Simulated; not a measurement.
ScSi2 (3 atoms in the cell), run with an electronic-structure code.

```
crystal:
  lattice:
    - [6.91639509, 0.0, 0.0]
    - [-3.45819754, 5.98977385, 0.0]
    - [0.0, 0.0, 7.31324001]
  atoms:
    - { symbol: Sc, position: [0.0, 0.0, 0.0] }
    - { symbol: Si, position: [0.3333333333, 0.6666666667, 0.5] }
    - { symbol: Si, position: [0.6666666667, 0.3333333333, 0.5] }
kpoints:
  mp_grid: { grid: [9, 9, 7] }
scf:
  occupations: { method: fermi_dirac, width: 0.05 }
  max_iter: 60
hamiltonian:
  xc: pbe
  pseudopotentials: { kind: paw }
output:
  forces: true
  stress: true
  populations: true
  efg: { quadrupole_moments_barn: { Sc: -0.22 }, contact_densities: true }
```

Run as:
```bash
dft run input.yaml --threads 1 --pin off --max-ram 2560MiB --backend cpu --events-out ev --progress --plain --runs-dir out
```

Q: What does the convergence history look like?

A: The run converged; it took 15 iterations. The residual comes down, with one marked jump up, by a factor of about 20, at step 2. The input holds a fault (a lattice typed in bohr). The SCF closed all the same, which doesn't make the results meaningful for the real system.

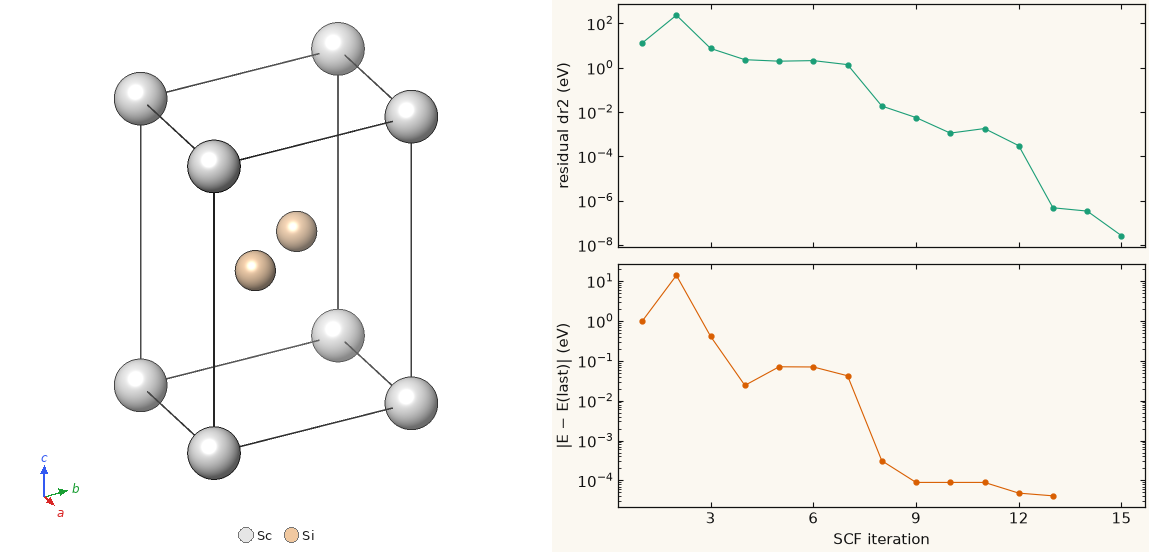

Beside the plot: the structure in its conventional cell.

SCF iterations of a calculation: density residual dr2, distance of the Harris–Foulkes energy from its last value. Energy differences below 3 × 10⁻⁶ eV aren't drawn. The starting density is a sum of atomic densities corrected by a trained network.

Time and hardware: the run behind this (3 atoms in its input) took 22 s on one thread of Arm Neoverse V2. The host was shared, so the time is rough. The program was a development build.
